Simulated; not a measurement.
**BN: a line through an energy map**

Aim: follow the energy of BN (P6_3mc, No. 186; 4 atoms in the cell) along one coordinate, shift of B1 along [0 0 1], with the other held at c/a of the conventional cell at fixed volume = 1.737.

Computed with an electronic-structure code (DFT LDA, scalar-relativistic, plane waves, PAW, unless a step's input says otherwise).

42 further runs of the same task are left out: 42 set aside as unsound or not needed.

### Step 1. The starting structure

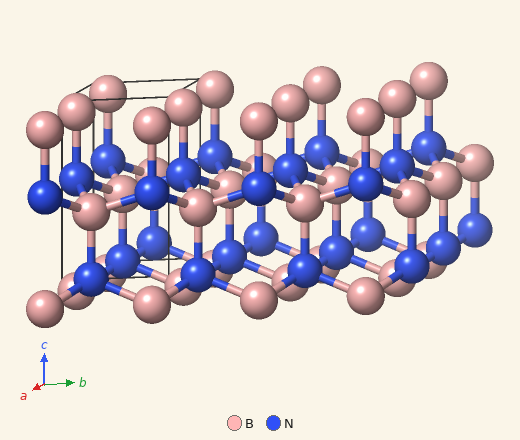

The starting structure, seen slightly off an axis (boron pink, nitrogen blue). 3×4×1 cells are drawn. Atoms on the faces are drawn again on the opposite ones.

Coordinates:

```cif
data_structure
_symmetry_space_group_name_H-M 'P6_3mc'
_symmetry_Int_Tables_number 186
_cell_length_a 2.5233
_cell_length_b 2.5233
_cell_length_c 4.1752
_cell_angle_alpha 90.000
_cell_angle_beta 90.000
_cell_angle_gamma 120.000
_cell_volume 23.02
loop_
_atom_site_label
_atom_site_type_symbol
_atom_site_symmetry_multiplicity
_atom_site_Wyckoff_symbol
_atom_site_fract_x
_atom_site_fract_y
_atom_site_fract_z
_atom_site_occupancy
B1 B 2 b 0.66667 0.33333 0.99971 1
N1 N 2 b 0.66667 0.33333 0.62529 1
```

It goes back to an entry of the Materials Project, which need not be the stable form.

This cell was relaxed beforehand with the same method: volume 5.76 Å³/atom, gap on the mesh 4.93 eV.

### Step 2. What is varied

Atoms count from 1 in the order of the input.

The energy is mapped over a free internal coordinate and the cell.

First coordinate, shift of B1 along [0 0 1], its symmetry partners moved as symmetry demands (measured in the relaxed cell): 9 values from −0.150 Å. Second coordinate, c/a of the conventional cell at fixed volume: 9 values from 1.324 to 1.986.

Nothing else is relaxed (all other coordinates fixed). Energies count from the relaxed crystal. Points are written as (first, second).

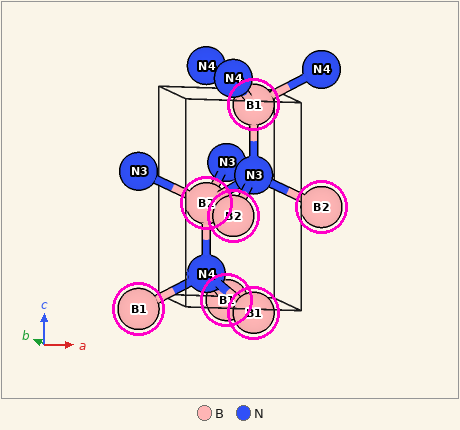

The geometry at (−0.150 Å, 1.737). Rings mark the moved atoms.

### Step 3. The run at (−0.150 Å, 1.737)

Contents of input.yaml:

```yaml
crystal:
  lattice:
    - [2.482611422, 0.0, 0.0]
    - [-1.241305711, 2.1500045592, 0.0]
    - [0.0, 0.0, 4.3132890846]
  atoms:
    - { symbol: B, position: [0.6666666667, 0.3333333333, 0.9637824377] }
    - { symbol: B, position: [0.3333333333, 0.6666666667, 0.4637824377] }
    - { symbol: "N", position: [0.6666666667, 0.3333333333, 0.625291269] }
    - { symbol: "N", position: [0.3333333333, 0.6666666667, 0.125291269] }
basis:
  ecutwfc: 520.0
kpoints:
  mp_grid: { grid: [12, 12, 6] }
hamiltonian:
  xc: lda
  pseudopotentials: { kind: paw }
scf:
  occupations: { method: gaussian, width: 0.05 }
output:
  forces: true
  stress: true
  eigenvalues: true
  write_density: true
  write_potential: true
  elf: true
  volumetric_format: npy
```

Started as:

```sh
dft run input.yaml --threads 1 --pin off --max-ram 2048MiB --backend cpu --events-out ev --progress --plain --runs-dir out
```

The program printed, cut to the lines that bear on the results:

```text
Warning: RAYON_NUM_THREADS=1 ignored (pool sized by the plan → 1); use --threads N
[...]
Pseudopotentials: kind: paw
Pseudopotential: B, paw, valence charge 3, recommended cutoff 420 eV (normal), B.paw
Pseudopotential: N, paw, valence charge 5, recommended cutoff 420 eV (normal), N.paw
Functional definition: SPW92
[...]
Crystal: 4 atoms, lattice volume = 23.023 Å³
Basis set: ecut = 520 eV, 635 PW (Γ)
Bands: 12, of which v1, the nominal top of the filled ones, is band 8 counted from 1 (7 counted from 0)
Symmetry: 12 space group operations
Space group: P63mc (ITA 186), of the structure as read, at distance tolerance 2.8e-5 Å
k-points: 76 of 864 (time reversal used)
[...]
SCF iter   1: F=—  HF=-1052.158872 eV  |F-HF|=—  |Δ(HF+E_count)|=         —  Δρ=1.08e-2  dr2=1.97e-2  ethr=1.77e-3  ⟨swp⟩=5.7  Hψ=4957  notcnv=0
[...]
SCF iter   6: F=-1052.152718 eV  HF=-1052.152718 eV  |F-HF|=1.90e-9  |Δ(HF+E_count)|=   1.30e-8  Δρ=5.75e-6  dr2=2.64e-9  ethr=2.15e-10  ⟨swp⟩=5.1  Hψ=4998  notcnv=0
[...]
SCF converged after 6 iterations
Free energy (F): -1052.152718 eV
[...]
E sigma→0 (E₀):  -1052.152718 eV
Fermi energy:    13.516099 eV
[...]
--- Forces (eV/Å), atoms counted from 1 ---
  atom   1  B     -0.00000000     0.00000000     4.33023549
  atom   2  B      0.00000000    -0.00000000     4.33023549
  atom   3  N      0.00000000    -0.00000000    -4.33025343
  atom   4  N     -0.00000000     0.00000000    -4.33025343
[...]
--- Stress (GPa, compression-positive) ---
       16.173129      -0.000000      -0.000000
       -0.000000      16.173129      -0.000000
       -0.000000      -0.000000     -26.643627
  P = ⅓ Tr σ = 1.9009 GPa (19.009 kbar)
--- Band table (eV; the first three rows and the last of 76) ---
  k-point 0: bands = ["-9.0021", "-5.1499", "-0.1764", "9.3154", "10.1459", "10.1459", "12.4076", "12.4076", "19.9634", "19.9634", "20.4559", "22.5996"]
[...]
```

It took 6.3 s on 1 thread of Arm Neoverse N1, shared host; peak memory 0.3 GiB.

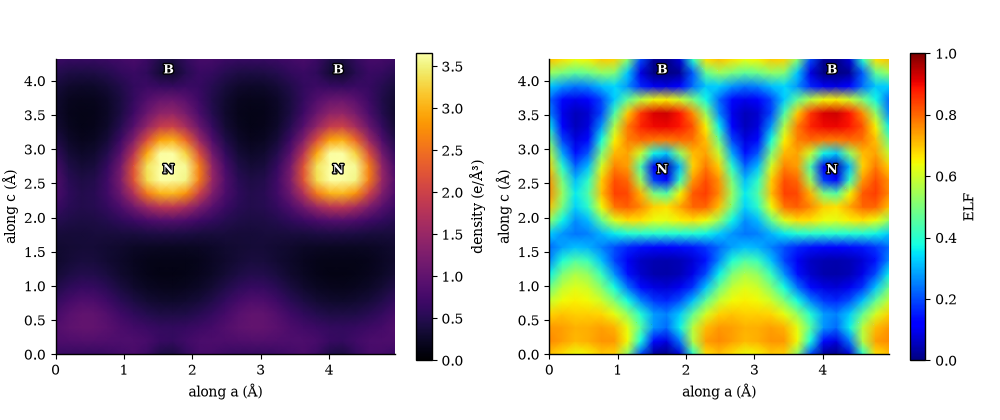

Density (left) and ELF (right) in a lattice plane of the grid's cell (edges 2.48 and 4.31 Å, at 0.333 of the third edge), which holds B and N. Only atoms in the plane are labelled. Both are smooth fields of the valence electrons: close to the nuclei they are not physical.

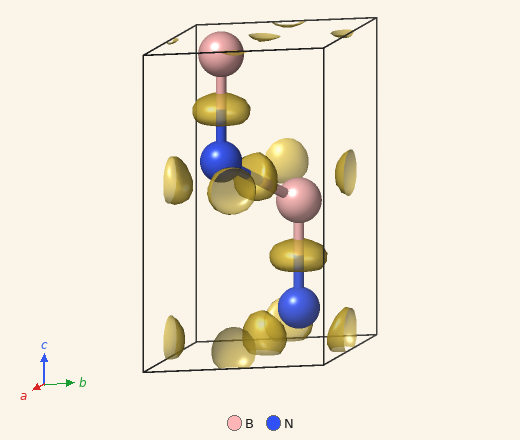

Surface of ELF = 0.85, drawn in one cell.

The highest ELF values outside the cores: 0.93 on the B–N line, 0.6 Å from B; 0.92 on the N–B line, 0.8 Å from N.

On the map this point reads 183 meV/atom.

### Step 4. Grid point (−0.113 Å, 1.737)

input.yaml: that of step 3 with these lines changed.

```diff
@@ -6,4 +6,4 @@
   atoms:
-    - { symbol: B, position: [0.6666666667, 0.3333333333, 0.9637824377] }
-    - { symbol: B, position: [0.3333333333, 0.6666666667, 0.4637824377] }
+    - { symbol: B, position: [0.6666666667, 0.3333333333, 0.972764011] }
+    - { symbol: B, position: [0.3333333333, 0.6666666667, 0.472764011] }
     - { symbol: "N", position: [0.6666666667, 0.3333333333, 0.625291269] }
```

Started as:

```sh
dft run input.yaml --threads 1 --pin off --max-ram 2048MiB --backend cpu --events-out ev --progress --plain --runs-dir out
```

The program printed, cut to the lines that bear on the results:

```text
Warning: RAYON_NUM_THREADS=1 ignored (pool sized by the plan → 1); use --threads N
[...]
Pseudopotentials: kind: paw
Pseudopotential: B, paw, valence charge 3, recommended cutoff 420 eV (normal), B.paw
Pseudopotential: N, paw, valence charge 5, recommended cutoff 420 eV (normal), N.paw
Functional definition: SPW92
[...]
Crystal: 4 atoms, lattice volume = 23.023 Å³
Basis set: ecut = 520 eV, 635 PW (Γ)
Bands: 12, of which v1, the nominal top of the filled ones, is band 8 counted from 1 (7 counted from 0)
Symmetry: 12 space group operations
Space group: P63mc (ITA 186), of the structure as read, at distance tolerance 2.8e-5 Å
k-points: 76 of 864 (time reversal used)
[...]
SCF iter   1: F=—  HF=-1052.443820 eV  |F-HF|=—  |Δ(HF+E_count)|=         —  Δρ=1.09e-2  dr2=2.02e-2  ethr=1.77e-3  ⟨swp⟩=5.6  Hψ=4927  notcnv=0
[...]
SCF iter   6: F=-1052.437533 eV  HF=-1052.437533 eV  |F-HF|=1.45e-9  |Δ(HF+E_count)|=   1.04e-8  Δρ=5.28e-6  dr2=2.09e-9  ethr=1.67e-10  ⟨swp⟩=4.9  Hψ=4963  notcnv=0
[...]
SCF converged after 6 iterations
Free energy (F): -1052.437533 eV
[...]
E sigma→0 (E₀):  -1052.437533 eV
Fermi energy:    13.634915 eV
[...]
--- Forces (eV/Å), atoms counted from 1 ---
  atom   1  B      0.00000000     0.00000000     3.04434967
  atom   2  B      0.00000000    -0.00000000     3.04434967
  atom   3  N      0.00000000    -0.00000000    -3.04436012
  atom   4  N     -0.00000000     0.00000000    -3.04436012
[...]
--- Stress (GPa, compression-positive) ---
       15.615808      -0.000000      -0.000000
       -0.000000      15.615808       0.000000
       -0.000000       0.000000     -31.562728
  P = ⅓ Tr σ = -0.1104 GPa (-1.104 kbar)
--- Band table (eV; the first three rows and the last of 76) ---
  k-point 0: bands = ["-9.0096", "-5.1326", "-0.0830", "9.7673", "10.0641", "10.0641", "12.2176", "12.2176", "19.9324", "20.0652", "20.0652", "22.5512"]
[...]
```

Wall time 6.2 s (1 thread of Arm Neoverse N1, shared host); peak memory 0.3 GiB.

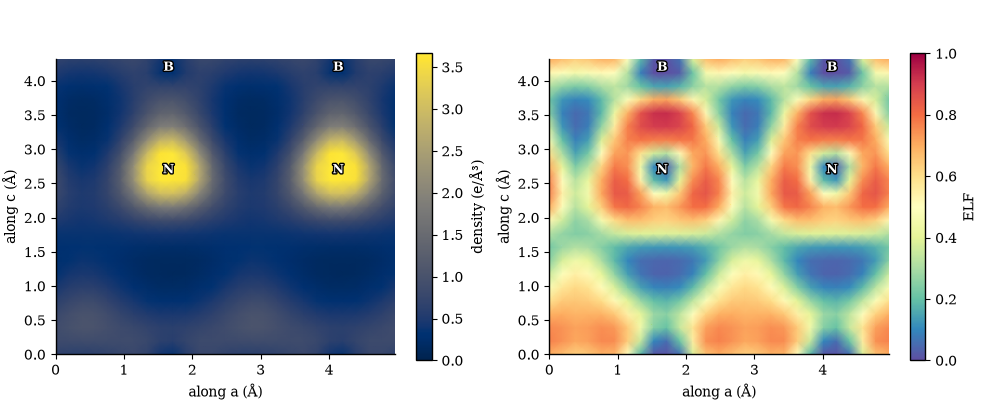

Density (left) and ELF (right) in a lattice plane of the grid's cell (edges 2.48 and 4.31 Å, at 0.333 of the third edge), which holds B and N. Only atoms in the plane are labelled. Both are smooth fields of the valence electrons: close to the nuclei they are not physical.

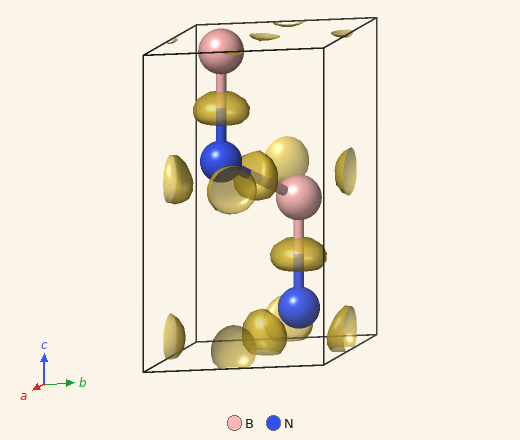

Surface of ELF = 0.85, drawn in one cell.

The highest ELF values outside the cores: 0.93 on the B–N line, 0.7 Å from B.

On the map this point reads 111 meV/atom.

### Step 5. Grid point (−0.075 Å, 1.737)

input.yaml: that of step 4 with these lines changed.

```diff
@@ -6,4 +6,4 @@
   atoms:
-    - { symbol: B, position: [0.6666666667, 0.3333333333, 0.972764011] }
-    - { symbol: B, position: [0.3333333333, 0.6666666667, 0.472764011] }
+    - { symbol: B, position: [0.6666666667, 0.3333333333, 0.9817455843] }
+    - { symbol: B, position: [0.3333333333, 0.6666666667, 0.4817455843] }
     - { symbol: "N", position: [0.6666666667, 0.3333333333, 0.625291269] }
@@ -23,5 +23 @@
   eigenvalues: true
-  write_density: true
-  write_potential: true
-  elf: true
-  volumetric_format: npy
```

Started as:

```sh
dft run input.yaml --threads 1 --pin off --max-ram 2048MiB --backend cpu --events-out ev --progress --plain --runs-dir out
```

The program printed, cut to the lines that bear on the results:

```text
Warning: RAYON_NUM_THREADS=1 ignored (pool sized by the plan → 1); use --threads N
[...]
Pseudopotentials: kind: paw
Pseudopotential: B, paw, valence charge 3, recommended cutoff 420 eV (normal), B.paw
Pseudopotential: N, paw, valence charge 5, recommended cutoff 420 eV (normal), N.paw
Functional definition: SPW92
[...]
Crystal: 4 atoms, lattice volume = 23.023 Å³
Basis set: ecut = 520 eV, 635 PW (Γ)
Bands: 12, of which v1, the nominal top of the filled ones, is band 8 counted from 1 (7 counted from 0)
Symmetry: 12 space group operations
Space group: P63mc (ITA 186), of the structure as read, at distance tolerance 2.8e-5 Å
k-points: 76 of 864 (time reversal used)
[...]
SCF iter   1: F=—  HF=-1052.634342 eV  |F-HF|=—  |Δ(HF+E_count)|=         —  Δρ=1.09e-2  dr2=2.05e-2  ethr=1.77e-3  ⟨swp⟩=5.6  Hψ=4948  notcnv=0
[...]
SCF iter   6: F=-1052.627969 eV  HF=-1052.627969 eV  |F-HF|=6.65e-10  |Δ(HF+E_count)|=   7.14e-9  Δρ=3.74e-6  dr2=1.01e-9  ethr=1.47e-10  ⟨swp⟩=1.6  Hψ=3057  notcnv=0
[...]
SCF converged after 6 iterations
Free energy (F): -1052.627969 eV
[...]
E sigma→0 (E₀):  -1052.627969 eV
Fermi energy:    13.744770 eV
[...]
--- Forces (eV/Å), atoms counted from 1 ---
  atom   1  B      0.00000000     0.00000000     1.89406784
  atom   2  B     -0.00000000    -0.00000000     1.89406784
  atom   3  N      0.00000000    -0.00000000    -1.89407009
  atom   4  N     -0.00000000     0.00000000    -1.89407009
[...]
--- Stress (GPa, compression-positive) ---
       15.653518      -0.000000      -0.000000
       -0.000000      15.653518       0.000000
       -0.000000       0.000000     -33.725448
  P = ⅓ Tr σ = -0.8061 GPa (-8.061 kbar)
--- Band table (eV; the first three rows and the last of 76) ---
  k-point 0: bands = ["-9.0217", "-5.1304", "0.0152", "9.9664", "9.9664", "10.2093", "12.0110", "12.0110", "19.4307", "20.1702", "20.1702", "22.5118"]
[...]
```

It took 4.4 s on 1 thread of Arm Neoverse N1, shared host; peak memory 0.3 GiB.

That is 64 meV/atom from the zero.

(Part 1 of 2 ends here.)
